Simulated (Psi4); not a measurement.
# SVWN5/6-31G(d) (spherical functions) run of C3H6O (oxetane)

Aim: the vertical ionisation energy of C3H6O (oxetane) at SVWN5/6-31G* (spherical functions), from 2 runs. 

Program for the calculation: Psi4 1.11.

**Experimental background.**

NIST CCCBDB quotes, for the gas: dipole moment 1.94 D.

The results are compared with them further down.

## (1) The system as given

C3H6O has 10 atoms, charge 0, and is taken as a singlet. As SMILES, `C1COC1`. Geometry: relaxed at PBE0-D4/def2-TZVP.

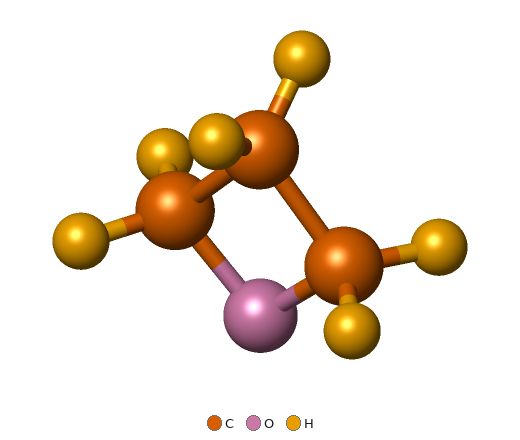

The structure, seen from a chosen angle (carbon orange, oxygen pink, hydrogen amber).

## (2) A single-point energy at SVWN5/6-31G(d) (spherical functions)

input.in reads:

```
memory 2200 MB

molecule {
  C     -0.599130     0.517750    -0.075190
  C     -0.419380    -0.997090     0.061270
  O      1.008280    -0.871970     0.109830
  C      0.930030     0.555770     0.001820
  H     -1.025190     0.851830    -1.020120
  H     -1.121860     1.003500     0.747450
  H     -0.819130    -1.441330     0.978800
  H     -0.745780    -1.595590    -0.795340
  H      1.348230     1.052830     0.883310
  H      1.443940     0.924300    -0.891830
  units angstrom
  symmetry c1
  no_reorient
  no_com
}

set basis 6-31G*
set reference rks
set puream true
set e_convergence 1e-09
set d_convergence 1e-08
set scf_type pk
set dft_radial_points 99
set dft_spherical_points 590

energy_value, wavefunction = energy('scf', dft_functional={"name": "SVWN5", "x_functionals": {"LDA_X": {}}, "c_functionals": {"LDA_C_VWN": {}}}, return_wfn=True)
```

On the command line:

```console
psi4 input.in input.out -n 1
```

input.out:

```text
[...]
  Running in c1 symmetry.
[...]
  Nuclear repulsion =  128.774432063293631
[...]
  Multiplicity = 1
[...]
  Nalpha       = 16
  Nbeta        = 16
[...]
    Number of basis functions: 68
[...]
   @RKS iter   1:  -191.10460492471697    6.66314e-02   1.17195e-02 ADIIS/DIIS
[...]
   @RKS iter  11:  -191.44579686771732   -1.30740e-12   3.11010e-09 DIIS
[...]
    Orbital Energies [Eh]
    ---------------------
    Doubly Occupied:
       1A    -18.596805     2A     -9.813535     3A     -9.813529
       4A     -9.775658     5A     -0.946603     6A     -0.666334
       7A     -0.620057     8A     -0.494588     9A     -0.448564
      10A     -0.434496    11A     -0.399598    12A     -0.351832
      13A     -0.323952    14A     -0.289035    15A     -0.257476
      16A     -0.190920
[...]
  @RKS Final Energy:  -191.44579686771732
   => Energetics <=
    Nuclear Repulsion Energy =            128.7744320632936308
    One-Electron Energy =                -516.1928794735684960
    Two-Electron Energy =                 221.4226257174233297
    DFT Exchange-Correlation Energy =     -25.4499751748657559
    Empirical Dispersion Energy =           0.0000000000000000
    VV10 Nonlocal Energy =                  0.0000000000000000
    Total Energy =                       -191.4457968677173199
[...]
 Multipole Moments:
 ------------------------------------------------------------------------------------
     Multipole            Electronic (a.u.)      Nuclear  (a.u.)        Total (a.u.)
 ------------------------------------------------------------------------------------
 L = 1.  Multiply by 2.5417464519 to convert [e a0] to [Debye]
 Dipole X            :        -13.0598944           12.5016155           -0.5582789
 Dipole Y            :         11.2951146          -10.8123326            0.4827821
 Dipole Z            :         -1.4001883            1.3385119           -0.0616764
 Magnitude           :                                                    0.7406469
[...]
```

Wall time 7.8 s (1 thread of Intel Xeon 6975P-C (Granite Rapids), shared host); peak memory 0.54 GiB.

## (3) The doublet cation: energy and forces at USVWN5/6-31G(d) (spherical functions)

input.dat reads:

```
memory 2.2 GB

molecule {
  1 2
  C
  C 1 r2
  O 2 r3 1 a3
  C 3 r4 2 a4 1 d4
  H 1 r5 2 a5 3 d5
  H 1 r6 5 a6 4 d6
  H 2 r7 3 a7 4 d7
  H 2 r8 7 a8 3 d8
  H 4 r9 3 a9 2 d9
  H 4 r10 9 a10 3 d10

  r2 = 1.531559
  r3 = 1.433955
  a3 = 91.92341
  r4 = 1.433956
  a4 = 91.71893
  d4 = 0.66949
  r5 = 1.08905
  a5 = 115.25435
  d5 = 114.70598
  r6 = 1.089007
  a6 = 109.31838
  d6 = 132.01987
  r7 = 1.094993
  a7 = 111.74594
  d7 = -118.01098
  r8 = 1.094769
  a8 = 108.96611
  d8 = 124.01948
  r9 = 1.094982
  a9 = 111.7463
  d9 = 118.00979
  r10 = 1.094773
  a10 = 108.96805
  d10 = -124.02123
  units angstrom
  symmetry c1
  no_reorient
  no_com
}

set basis 6-31G*
set reference uks
set puream true
set e_convergence 1e-09
set d_convergence 1e-08
set scf_type pk
set dft_radial_points 99
set dft_spherical_points 590
set maxiter 100

e_tot, wfn = gradient('scf', dft_functional={"name": "SVWN5", "x_functionals": {"LDA_X": {}}, "c_functionals": {"LDA_C_VWN": {}}}, return_wfn=True)
oeprop(wfn, 'QUADRUPOLE', 'LOWDIN_CHARGES', 'WIBERG_LOWDIN_INDICES')
```

On the command line:

```console
psi4 -n 1 input.dat output.dat
```

output.dat (excerpt; [...] marks lines left out):

```text
[...]
  Running in c1 symmetry.
[...]
  Nuclear repulsion =  128.774418385343807
[...]
  Multiplicity = 2
[...]
  Nalpha       = 16
  Nbeta        = 15
[...]
    Number of basis functions: 68
[...]
   @UKS iter   1:  -190.88693425995487    2.84301e-01   9.68125e-03 ADIIS/DIIS
[...]
   @UKS iter  14:  -191.10983459171635   -1.98952e-13   5.47437e-09 DIIS
[...]
   @S^2 Observed:                7.513864945E-01
[...]
    Orbital Energies [Eh]
    ---------------------
    Alpha Occupied:
       1A    -18.964347     2A    -10.081365     3A    -10.081357
       4A    -10.013971     5A     -1.272077     6A     -0.929462
       7A     -0.898938     8A     -0.753137     9A     -0.727066
      10A     -0.704790    11A     -0.691091    12A     -0.619254
      13A     -0.586478    14A     -0.545432    15A     -0.545388
      16A     -0.508216
    Alpha Virtual:
      17A     -0.214041    18A     -0.147807    19A     -0.143610
      20A     -0.137734    21A     -0.092090    22A     -0.071337
      23A     -0.066839    24A     -0.059163    25A      0.004121
[...]
  @UKS Final Energy:  -191.10983459171635
   => Energetics <=
    Nuclear Repulsion Energy =            128.7744183853438074
    One-Electron Energy =                -507.4469048026925861
    Two-Electron Energy =                 212.6315553313267799
    DFT Exchange-Correlation Energy =     -25.0689035056943794
    Empirical Dispersion Energy =           0.0000000000000000
    VV10 Nonlocal Energy =                  0.0000000000000000
    Total Energy =                       -191.1098345917163499
[...]
  -Total Gradient:
     Atom            X                  Y                   Z
    ------   -----------------  -----------------  -----------------
       1       -0.001439668155     0.019879775277    -0.021923711370
       2        0.000836245207     0.018665797365     0.042628415909
       3       -0.000649420163    -0.004790708781     0.005271760763
       4        0.001534232951    -0.044232305740    -0.014427405392
       5        0.009243648074    -0.005957893920     0.006677551389
       6       -0.008750087217    -0.006226550458     0.006756193800
       7       -0.010254385110    -0.002586832906    -0.013603702218
       8        0.010053020987    -0.002554772750    -0.013834617077
       9       -0.010437338220     0.013670377238     0.001143347523
      10        0.009866512781     0.014137058614     0.001307851929
[...]
 Multipole Moments:
[...]
```

Run time: 16 s. Hardware: 1 thread of Intel Xeon 6975P-C (Granite Rapids), shared host; peak memory 0.55 GiB.

## (4) Outcome

At SVWN5/6-31G* (spherical functions):

| quantity | value |
| --- | --- |
| singlet C3H6O: total energy | -191.44580 Eh |
| singlet C3H6O: dipole moment | 1.88 D |
| singlet C3H6O: HOMO energy | -5.20 eV |
| singlet C3H6O: LUMO energy | 1.34 eV |
| singlet C3H6O: HOMO–LUMO gap | 6.53 eV |
| doublet cation: total energy | -191.10983 Eh |
| doublet cation: HOMO energy (highest over α and β) | -13.83 eV |
| doublet cation: LUMO energy (lowest over α and β) | -12.94 eV |
| doublet cation: ⟨S²⟩ | 0.751 |
| doublet cation: largest force on an atom | 2.394 eV/Å |
| vertical ionisation energy (to the doublet cation) | 9.142 eV |

Removing an electron at fixed nuclei costs 9.14 eV (211 kcal/mol). −ε(HOMO) before ionisation, 5.20 eV, is 3.95 eV below this ionisation energy. At SVWN5/6-31G*: The measured dipole moment is 1.94 D (NIST CCCBDB); the computed value is 0.06 D (3.0 %) too low.
